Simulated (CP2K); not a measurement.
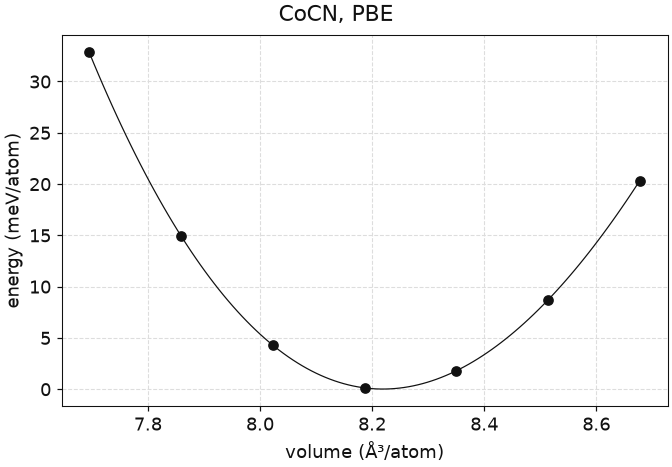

Plotted: energy against volume for CoCN, space group R3m (No. 160).

Structure:
```cif
data_structure
_symmetry_space_group_name_H-M 'P 1'
_symmetry_Int_Tables_number 1
_cell_length_a 3.9537
_cell_length_b 3.9537
_cell_length_c 3.9537
_cell_angle_alpha 41.538
_cell_angle_beta 41.538
_cell_angle_gamma 41.538
_cell_volume 24.56
loop_
_atom_site_label
_atom_site_type_symbol
_atom_site_fract_x
_atom_site_fract_y
_atom_site_fract_z
_atom_site_occupancy
Co1 Co 0.00250 0.00250 0.00250 1
N1 N 0.56183 0.56183 0.56183 1
C1 C 0.44488 0.44488 0.44488 1
```

Calculation (CP2K 2026.2): DFT in Gaussian orbitals with a plane-wave density, collinear spins; energies at scaled volumes of the given cell, shape and fractions fixed, counted from the fit's minimum, third-order Birch-Murnaghan fit. Level: PBE, collinear spin.

k mesh 11×11×11; occupations Fermi–Dirac; smearing width 0.05 eV; potentials GTH PBE with UZH TZVP basis; density cutoff 11560 eV; program settings ngrids 5, basis sets Co TZVP-MOLOPT-PBE-GTH-q17, basis sets N TZVP-MOLOPT-PBE-GTH-q5, basis sets C TZVP-MOLOPT-PBE-GTH-q4, cutoff ry 850 Ry.

How stiff is the solid, and where is its volume at rest?

A third-order Birch–Murnaghan fit gives V0 = 8.22 Å³/atom, B0 = 280 GPa and B′ = 4.3.

Caveats: shape and atomic fractions are frozen while scaling, which makes layered, chain and framework solids too stiff.

The computed values:

```
volume (Å³/atom)  energy (meV/atom)
          7.6955              32.85
          7.8592              14.96
          8.0230               4.29
          8.1867               0.11
          8.3504               1.78
          8.5142               8.69
          8.6779              20.32
```

Cost: the PBE equation of state behind this (3 atoms in its input) took 26 min on one thread of Arm Neoverse V2. The host was shared with other jobs, which can slow a run.
